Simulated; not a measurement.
# MoS2: a Mo vacancy, part 2 of 3

What does a Mo vacancy do to the electrons of MoS2 (P-6m2 host)? The defect is relaxed in a supercell and its densities are compared with the perfect crystal's.

DFT PBE, scalar-relativistic, plane waves, PAW.

## Step 4: The neutral defect

input.yaml reads:

```yaml
crystal:
  lattice:
    - [6.368252, 11.030136, 0.0]
    - [12.736504, 0.0, 0.0]
    - [1.592063, 2.757534, -17.3346]
  atoms:
    - { symbol: Mo, position: [0.7533359141, 0.4962093874, -0.0030041743] }
    - { symbol: Mo, position: [0.7519815495, 0.2511740997, 0.0024968909] }
    - { symbol: Mo, position: [-0.0002509025, 3.17688e-05, 0.0001145608] }
    - { symbol: Mo, position: [0.2492694885, 0.0015809586, 0.0002228099] }
    - { symbol: Mo, position: [0.500381594, 1.24726e-05, 0.0001332466] }
    - { symbol: Mo, position: [0.7495307212, 0.0010581397, 2.36276e-05] }
    - { symbol: Mo, position: [0.2515401243, 0.7529093738, -0.0022125169] }
    - { symbol: Mo, position: [0.4952933336, 0.7526427921, 0.0032063699] }
    - { symbol: Mo, position: [0.7494707438, 0.7495714644, 0.0001098928] }
    - { symbol: Mo, position: [-0.0001217163, 0.50054391, 8.21354e-05] }
    - { symbol: Mo, position: [0.2504927687, 0.4965286255, 0.0031376645] }
    - { symbol: Mo, position: [0.0014008661, 0.2495109205, -1.91146e-05] }
    - { symbol: Mo, position: [0.249382723, 0.2495522014, 0.0001236753] }
    - { symbol: Mo, position: [0.497181126, 0.2513615118, -0.0028976323] }
    - { symbol: Mo, position: [0.0008727497, 0.7496672672, 0.0002171312] }
    - { symbol: S, position: [0.6952717545, 0.418388206, 0.9093234539], spin: 0.2 }
    - { symbol: S, position: [0.9433988504, 0.4155054308, 0.9096194258] }
    - { symbol: S, position: [0.9393325853, 0.1673269035, 0.9099169356] }
    - { symbol: S, position: [0.1868090816, 0.9205151541, 0.9099470801] }
    - { symbol: S, position: [0.4385631763, 0.9164425935, 0.9102808255] }
    - { symbol: S, position: [0.6892054573, 0.9165875202, 0.9100325861] }
    - { symbol: S, position: [0.9391577373, 0.9167568239, 0.9100707292] }
    - { symbol: S, position: [0.4320657443, 0.6709691911, 0.9110561107], spin: 0.2 }
    - { symbol: S, position: [0.6858256483, 0.6666911325, 0.9106291525] }
    - { symbol: S, position: [0.9392424755, 0.6669086389, 0.9100739304] }
    - { symbol: S, position: [0.1900846376, 0.4164218727, 0.9101866472] }
    - { symbol: S, position: [0.441916458, 0.409752585, 0.910473204], spin: 0.2 }
    - { symbol: S, position: [0.1895324929, 0.166766508, 0.9093312993] }
    - { symbol: S, position: [0.4379562151, 0.164302608, 0.9097193984] }
    - { symbol: S, position: [0.6891160522, 0.1695783069, 0.9103389547] }
    - { symbol: S, position: [0.19213723, 0.6638859562, 0.9109041745] }
    - { symbol: S, position: [0.8938305627, 0.4163289318, 0.089931343] }
    - { symbol: S, position: [0.1415035303, 0.4155055472, 0.0904916226] }
    - { symbol: S, position: [0.1438617546, 0.1670382184, 0.0908882094] }
    - { symbol: S, position: [0.3927629096, 0.9208857577, 0.0905694461] }
    - { symbol: S, position: [0.644222836, 0.9168406612, 0.0901352088] }
    - { symbol: S, position: [0.8940033853, 0.9168590961, 0.0901768065] }
    - { symbol: S, position: [0.1445621685, 0.9170064923, 0.0903090597] }
    - { symbol: S, position: [0.6442088303, 0.6635156496, 0.0895510323] }
    - { symbol: S, position: [0.8939431904, 0.6668308796, 0.0901978514] }
    - { symbol: S, position: [0.1470283302, 0.6668963594, 0.0898849988] }
    - { symbol: S, position: [0.3873341529, 0.4196339174, 0.0897590943], spin: 0.2 }
    - { symbol: S, position: [0.6485000913, 0.409730422, 0.0891360567], spin: 0.2 }
    - { symbol: S, position: [0.3937983371, 0.1677250082, 0.090058504] }
    - { symbol: S, position: [0.641465136, 0.1699924064, 0.0893512668] }
    - { symbol: S, position: [0.8976755001, 0.164542369, 0.0903067443] }
    - { symbol: S, position: [0.3955235386, 0.6729949918, 0.0908468228], spin: 0.2 }
magnetization:
  spin_polarized: true
basis:
  ecutwfc: 420
  fft_grid_basis: typed
kpoints:
  mp_grid: { grid: [1, 1, 1] }
hamiltonian:
  xc: pbe
  pseudopotentials: { kind: paw }
scf:
  occupations: { method: gaussian, width: 0.05 }
output:
  forces: true
  stress: false
  eigenvalues: true
  bader: true
  write_density: true
  volumetric_format: npy
  populations: true
```

Run with:

```
$ dft run input.yaml --threads 4 --pin off --max-ram 10240MiB --backend cpu --events-out ev --progress --plain --runs-dir out
```

Output:

```text
Warning: RAYON_NUM_THREADS=4 ignored (pool sized by the plan → 4); use --threads N
Engine: dft, x86_64-unknown-linux-gnu
Pseudopotentials: kind: paw
Pseudopotential: Mo, paw, valence charge 14, recommended cutoff 420 eV (normal), Mo.paw
Pseudopotential: S, paw, valence charge 6, recommended cutoff 420 eV (normal), S.paw
Functional definition: PBE
  parameter kappa = 0.804
  parameter beta = 0.06672455060314922
  exchange = pbe_x(kappa = kappa, mu = beta*pi^2/3)
  correlation = pbe_c(beta = beta)
Crystal: 47 atoms, lattice volume = 2435.258 Å³
Basis set: ecut = 420 eV, 47663 PW (Γ), exchange–correlation on 180×180×240 points (8 copies of the dense FFT grid, shifted against one another)
Bands: 249, of which v1, the nominal top of the filled ones, is band 201 counted from 1 (200 counted from 0)
Symmetry: 1 space group operations
Space group: P1 (ITA 1), of the structure as read, at distance tolerance 1.3e-4 Å
Magnetic group: BNS 1.1 (UNI 1), of the structure as read, at distance tolerance 1.3e-4 Å
k-points: 1
Non-local potential: Mo, projectors of the file, l = 0: 3, l = 1: 2, l = 2: 2, l = 3: 1
Non-local potential: S, projectors of the file, l = 0: 2, l = 1: 2, l = 2: 2
PAW form: soft (Blöchl's): semilocal exchange-correlation on the pseudo side does not see the compensation charge
PAW one-centre angular grid: Mo, 590 points (default); XC on 64 Gauss nodes
PAW one-centre angular grid: S, 110 points (default); XC on 64 Gauss nodes
Initial density: superposition of atomic densities (neutral atoms: chi_scale 0, normalization atom)
Starting moments: Σ|m| = 1.2 μB on 6 of 47 sites
Initial wavefunctions: pseudopotential atomic-orbital guess
Functional: x = pbe(κ = 0.804, μ = 0.2195149727645171), c = pbe(β = 0.06672455060314922)
SCF iter   1: F=—  HF=-103259.395091 eV  |F-HF|=—  |Δ(HF+E_count)|=         —  Δρ=2.58e-2 (↑2.56e-2 ↓2.58e-2)  dr2=9.95e1  dr2_m=3.53e-2  M=0.000 μB ∫|m|=0.161 μB  β_m=0.30  ethr=3.10e-3  ⟨swp⟩=7.0  Hψ=2214  notcnv=0  defer=7
Mixer restart at iter 1: flushing history
preconditioner: auto → Resta (q_TF=auto, 2.021 Å⁻¹)  ε∞=3.3  [insulator: Δε(μ)=0.588 eV  Ē_g=8.398 eV  σ=0.050 eV  W_gap=1.00  n_scr=330 (ndim 8)  ℏωp=12.6 eV  f_vac=0.606  D(μ)=0.00/eV (n_scr^D=0)  ε∞_Penn≈3.3  vacuum switching on, ρ_ref=5.1e-3 e/Å³]
spin=Collinear: Resta preconditioning applied to the charge; magnetization (m = ρ↑ − ρ↓) channel mixes plain (no charge-response kernel on spin).
SCF iter   2: F=—  HF=-103244.618822 eV  |F-HF|=—  |Δ(HF+E_count)|=    1.48e1  Δρ=9.61e-3 (↑9.50e-3 ↓9.61e-3)  dr2=1.08e1  dr2_m=1.69e-2  M=0.000 μB ∫|m|=0.185 μB  β_m=0.33  ethr=3.10e-3  ⟨swp⟩=3.0  Hψ=962  notcnv=0  defer=88
[... 15 lines left out ...]
SCF iter  18: F=—  HF=-103242.495413 eV  |F-HF|=—  |Δ(HF+E_count)|=  9.60e-10  Δρ=4.81e-7 (↑4.81e-7 ↓4.13e-7)  dr2=4.34e-9  dr2_m=3.88e-9  M=0.000 μB ∫|m|=0.001 μB  β_m=0.55  ethr=1.24e-11  ⟨swp⟩=2.0  Hψ=710  notcnv=0  defer=78
SCF iter  19: F=—  HF=-103242.495413 eV  |F-HF|=—  |Δ(HF+E_count)|=   5.88e-9  Δρ=3.59e-7 (↑3.59e-7 ↓2.26e-7)  dr2=1.01e-8  dr2_m=1.12e-9  M=0.000 μB ∫|m|=0.000 μB  β_m=0.55  ethr=1.08e-12  ⟨swp⟩=12.0  Hψ=2851  notcnv=0
SCF iter  20: F=-103242.495413 eV  HF=-103242.495413 eV  |F-HF|=1.16e-9  |Δ(HF+E_count)|=   1.46e-9  Δρ=1.58e-7 (↑1.43e-7 ↓1.58e-7)  dr2=2.37e-9  dr2_m=2.94e-10  M=0.000 μB ∫|m|=0.000 μB  ethr=1.08e-12  ⟨swp⟩=2.5  Hψ=966  notcnv=0
SCF 1 converged in 20 iterations: F = -103242.495413 eV  dr2 = 2.37e-9
iteration 20: the least curvature of the free energy that was read at this close is 0.233 (0.362 in the run's own bands): not negative
WARN: the starting moments were not kept: the SCF closed with an absolute magnetisation of 2.0e-4 μB, where they sum to 1.2 μB in size (6 sites). That is at most 0.1 of that sum. Measured as dr2_m measures the in/out step, that magnetisation stands 9.2e-10 eV from none, at or under the dr2_threshold of 1.0e-7 eV: it is no larger than a step whose dr2_m would equal this threshold. The system may hold no moment; this SCF shows only that its start led to no more than that. To try another start: raise the starting moments (crystal.atoms[].spin, magnetization.per_species, magnetization.initial_magnetization, or on a non-collinear deck that types none of these the spinor_matrix: blocks that start its atoms; where the total moment is fixed, keep their sum and leave initial_magnetization as it is; typed ones take the place of any that the run laid by itself, positive ones on a crystal's lanthanoids without a Hubbard term where scf.initial_density.shell_occupations: [] is typed) or, if the notice of its spin-set hold's release reads "site moments contracting" or "site moments show no strong build", lengthen the hold (scf.mixing.spin_hold: { on: { confirm: 4 } }). Each may lead to a state that holds a moment. A second SCF, from the converged charge density, with the starting moments and any scf.initial_density.shell_occupations laid on it anew, would have followed, and was not run: the deck does not ask for one (magnetization.retry_lost_moments is false, the default). To let it run, set magnetization.retry_lost_moments: true and run the deck again, where that key's refused combinations let it; where memory then withholds it, that run's warning says so.
SCF converged after 20 iterations
Magnetization: 0.0000 μB (201.0000 up, 201.0000 down)
Absolute magnetization: 0.0002 μB (∫|ρ↑−ρ↓|, with the PAW one-centre terms)
Spin contamination: 0.0000 ħ² per cell (⟨S²⟩ above its minimum at these occupations)
Per-site moments (μB) at R_I (Å): [(-1.0495388934433996e-5, 0.9531822485138142), (-9.91085761530404e-6, 0.9510126685263556), (1.7581918824153919e-6, 0.9880407052155264), (5.441937309566974e-7, 0.9934968533111265), (1.6605289046352674e-6, 0.9879977959690532), (1.1986369087395746e-6, 0.9960164545990293), (-9.824105801000893e-6, 0.952429117386033), (-9.966433338157796e-6, 0.9520127566406843), (1.2201803129071055e-6, 0.9961398275233743), (1.7191634045767687e-6, 0.9881148851415957), (-1.0157556053806586e-5, 0.9507109179880446), (6.739102593893537e-7, 0.9934643432599937), (7.451501087423121e-7, 0.9935690369143296), (-1.0432309690685027e-5, 0.9503769401144273), (1.2030561902355703e-6, 0.9961523190246276), (8.173855275632825e-6, 0.9531822485138142), (7.079372111368435e-7, 0.9881148851415957), (3.34510779816072e-7, 0.9952561322635745), (6.366578418168506e-7, 0.9880407052155264), (3.0557635160805167e-7, 0.9948522898761413), (-2.6173325446300234e-7, 0.993779364506013), (-2.762364794147513e-7, 0.9937872882928647), (7.029659980024682e-6, 0.952429117386033), (5.717301077714357e-7, 0.991705631302892), (-2.7645705663514484e-7, 0.9935787353150914), (3.4393633203844754e-7, 0.9950389628208142), (8.263450512436915e-6, 0.9503769401144273), (2.7176846273787283e-7, 0.9934643432599937), (7.074243797958041e-7, 0.9878542543247253), (6.031788515060046e-7, 0.9925783636162605), (5.7304966642304e-7, 0.9928323972961705), (2.942989675830225e-7, 0.9949226791522857), (6.774059918193854e-7, 0.9878849646170653), (2.9205190138090154e-7, 0.9934968533111265), (6.866373070254454e-7, 0.9879977959690532), (-2.624550244598711e-7, 0.9934700791528539), (-2.6839478310631065e-7, 0.9939610928625081), (3.077902783601465e-7, 0.9953311675488791), (5.842107990559674e-7, 0.9916801594326063), (-2.678060012161026e-7, 0.9938084373390393), (5.851599768965726e-7, 0.9929520083086985), (7.471565259663261e-6, 0.9507109179880446), (6.665849524668703e-6, 0.9510126685263556), (3.3170608373597213e-7, 0.9951303758610499), (6.080194412215966e-7, 0.9921109857447574), (6.415026559337793e-7, 0.9880747631539776), (7.243926253005239e-6, 0.9520127566406843)]
Free energy (F): -103242.495413 eV
Harris-Foulkes:  -103242.495413 eV  (|F-HF|=1.16e-9)
Internal energy: -103242.495413 eV  (E = F + TS)
E sigma→0 (E₀):  -103242.495413 eV
Fermi energy:    -0.046648 eV
--- Per-component energies (eV) ---
  E_band       = -6566.060179
  E_kinetic    = 10029.559600
  E_local      = -195114.987636  (includes V_loc(G=0)·N_el)
  E_nonlocal   = 3044.810369
  E_hartree    = 92008.126772
  E_xc         = -5859.635906
  E_vxc        = -6232.951292  (∫ρ·V_xc dr)
  E_paw        = -67222.313571  (= ΣΔE_a)
  E_vpaw       = -2308.740026  (= ΣTr[D̂ρ^β])
  E_aug_tail   = 0.000637  (compensation charges beyond the density's cutoff)
  E_ewald      = 59871.944322
  E_smearing   = -0.000000  (= −TS)
  E_closure    = -0.000000  (closes the sum)
  Σ components = -103242.495413   (vs F -103242.495413, Δ=0.00e0)
--- Forces (eV/Å), atoms counted from 1 ---
  atom   1  Mo    -0.01404151     0.00027124     0.02373517
  atom   2  Mo    -0.01871543     0.03283342     0.00491625
  atom   3  Mo     0.00759415     0.01403379    -0.00504931
  atom   4  Mo     0.00301830    -0.00141970    -0.00616480
  atom   5  Mo    -0.00027051    -0.01309360     0.00678631
  atom   6  Mo    -0.02246947     0.00746534     0.00127969
  atom   7  Mo    -0.00575463    -0.00935091     0.03873609
  atom   8  Mo     0.03094703     0.00423942    -0.00527332
  atom   9  Mo     0.01556746     0.00571922     0.00147898
  atom  10  Mo    -0.00846950     0.00201775    -0.00039823
  atom  11  Mo    -0.00144580    -0.02045349    -0.00689224
  atom  12  Mo     0.00060582     0.00427079    -0.00331519
  atom  13  Mo    -0.00081850     0.00222919     0.00381074
  atom  14  Mo    -0.02933766     0.00573407    -0.00318466
  atom  15  Mo     0.00592765    -0.02340436    -0.00122324
  atom  16  S      0.02892164     0.00172483    -0.02756334
  atom  17  S      0.00393024    -0.00208244    -0.00967591
  atom  18  S      0.00593124    -0.01365248    -0.00461796
  atom  19  S     -0.00531772    -0.00499119    -0.00684131
  atom  20  S     -0.00629918     0.00317269    -0.00261112
  atom  21  S     -0.00091633     0.01080959    -0.00121099
  atom  22  S     -0.01216772    -0.00292836    -0.00003790
  atom  23  S     -0.00996035    -0.02614393    -0.00819768
  atom  24  S      0.00352906    -0.00552829    -0.00904822
  atom  25  S      0.00652255    -0.01077025    -0.00209675
  atom  26  S      0.00352422     0.01148365     0.00101719
  atom  27  S      0.01375186     0.00054655     0.00701421
  atom  28  S     -0.00051549    -0.00075416     0.00491615
  atom  29  S     -0.00897064     0.00500655    -0.01075480
  atom  30  S      0.00900598    -0.00006863    -0.00421153
  atom  31  S      0.00528833     0.00949552    -0.00316820
  atom  32  S     -0.00813299    -0.00781837     0.00130659
  atom  33  S      0.00633665    -0.00258172     0.00303757
  atom  34  S     -0.00379154     0.00026794    -0.00509455
  atom  35  S      0.00355059    -0.00027066     0.00890254
  atom  36  S     -0.00332051     0.01384866    -0.00021542
  atom  37  S     -0.00877206    -0.00161430     0.00168957
  atom  38  S      0.00095482     0.00516488     0.00053764
  atom  39  S     -0.00077672     0.00896125     0.00291338
  atom  40  S      0.00812592    -0.00691209     0.00070177
  atom  41  S     -0.00275134     0.00681717     0.00414934
  atom  42  S      0.00613558    -0.00372727    -0.00236938
  atom  43  S      0.01488481    -0.00623503    -0.00170893
  atom  44  S      0.01186525    -0.00313532     0.00253425
  atom  45  S     -0.00360006    -0.00946310    -0.00258629
  atom  46  S     -0.00736363     0.00391359     0.01335981
  atom  47  S     -0.01194094     0.01637226     0.00068880
  max |Σ_I F_I| component: 1.07e-6 eV/Å
--- Band table (eV) ---
[... 2 lines left out ...]
--- Löwdin populations: 47 sites ---
  site symbol       q [e]    m [muB]
     0     Mo     13.5937    -0.0000
     1     Mo     13.5951    -0.0000
     2     Mo     13.6760     0.0000
     3     Mo     13.6665     0.0000
     4     Mo     13.6758     0.0000
     5     Mo     13.6621     0.0000
     6     Mo     13.5947    -0.0000
     7     Mo     13.5938    -0.0000
     8     Mo     13.6615     0.0000
     9     Mo     13.6760     0.0000
    10     Mo     13.5955    -0.0000
    11     Mo     13.6664     0.0000
    12     Mo     13.6665     0.0000
    13     Mo     13.5957    -0.0000
    14     Mo     13.6619     0.0000
    15      S      6.1188     0.0000
    16      S      6.0376     0.0000
    17      S      6.0648     0.0000
    18      S      6.0379     0.0000
    19      S      6.0658     0.0000
    20      S      6.0690    -0.0000
    21      S      6.0689    -0.0000
    22      S      6.1145     0.0000
    23      S      6.0736     0.0000
    24      S      6.0688    -0.0000
    25      S      6.0658     0.0000
    26      S      6.1120     0.0000
    27      S      6.0592     0.0000
    28      S      6.0384     0.0000
    29      S      6.0726     0.0000
    30      S      6.0728     0.0000
    31      S      6.0656     0.0000
    32      S      6.0382     0.0000
    33      S      6.0593     0.0000
    34      S      6.0378     0.0000
    35      S      6.0689    -0.0000
    36      S      6.0691    -0.0000
    37      S      6.0645     0.0000
    38      S      6.0736     0.0000
    39      S      6.0690    -0.0000
    40      S      6.0729     0.0000
    41      S      6.1127     0.0000
    42      S      6.1133     0.0000
    43      S      6.0661     0.0000
    44      S      6.0723     0.0000
    45      S      6.0382     0.0000
    46      S      6.1176     0.0000
  spilling = 0.007808 (of n_electrons = 402.000000)
--- Bader charges: 47 sites ---
  site symbol  charge [e]  shift [e]    m [muB]
     0     Mo      1.3189     0.0019     0.0000
     1     Mo      1.3181     0.0019     0.0000
     2     Mo      1.2319     0.0020     0.0000
     3     Mo      1.2337     0.0020     0.0000
     4     Mo      1.2324     0.0020     0.0000
     5     Mo      1.2326     0.0018     0.0000
     6     Mo      1.3180     0.0019     0.0000
     7     Mo      1.3195     0.0019     0.0000
     8     Mo      1.2329     0.0018     0.0000
     9     Mo      1.2323     0.0020     0.0000
    10     Mo      1.3176     0.0019     0.0000
    11     Mo      1.2337     0.0020     0.0000
    12     Mo      1.2337     0.0020     0.0000
    13     Mo      1.3175     0.0019     0.0000
    14     Mo      1.2327     0.0018     0.0000
    15      S     -0.5103     0.0007     0.0000
    16      S     -0.6030     0.0010     0.0000
    17      S     -0.6121     0.0009     0.0000
    18      S     -0.6036     0.0010     0.0000
    19      S     -0.6130     0.0009     0.0000
    20      S     -0.6216     0.0010     0.0000
    21      S     -0.6215     0.0010     0.0000
    22      S     -0.5092     0.0007     0.0000
    23      S     -0.6175     0.0008     0.0000
    24      S     -0.6216     0.0010     0.0000
    25      S     -0.6130     0.0009     0.0000
    26      S     -0.5060     0.0007     0.0000
    27      S     -0.6118     0.0010     0.0000
    28      S     -0.6038     0.0010     0.0000
    29      S     -0.6171     0.0009     0.0000
    30      S     -0.6173     0.0009     0.0000
    31      S     -0.6130     0.0009     0.0000
    32      S     -0.6039     0.0010     0.0000
    33      S     -0.6119     0.0010     0.0000
    34      S     -0.6031     0.0010     0.0000
    35      S     -0.6217     0.0010     0.0000
    36      S     -0.6216     0.0010     0.0000
    37      S     -0.6120     0.0009     0.0000
    38      S     -0.6178     0.0008     0.0000
    39      S     -0.6216     0.0010     0.0000
    40      S     -0.6174     0.0009     0.0000
    41      S     -0.5065     0.0007     0.0000
    42      S     -0.5085     0.0007     0.0000
    43      S     -0.6131     0.0009     0.0000
    44      S     -0.6171     0.0009     0.0000
    45      S     -0.6036     0.0010     0.0000
    46      S     -0.5103     0.0007     0.0000
  estimated error of the sums over rays = 4.3e-4 e
```

It took 6.1 min on 4 threads of Intel Xeon 6975P-C (Granite Rapids), shared host; peak memory 3.7 GiB.

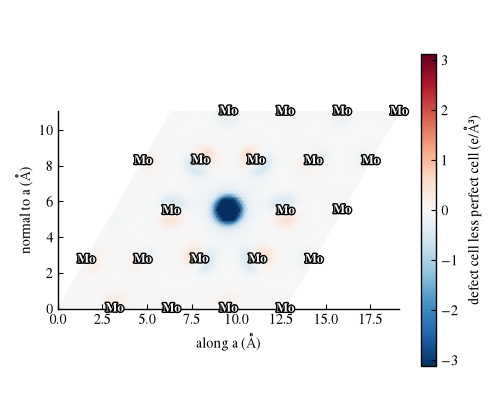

Density of the defect cell less that of the perfect one in a lattice plane of the grid's cell (edges 12.74 and 12.74 Å, at 0.000 of the third edge), which holds Mo; moved atoms show as pairs of gain and loss.

(Continued in part 3 of 3.)
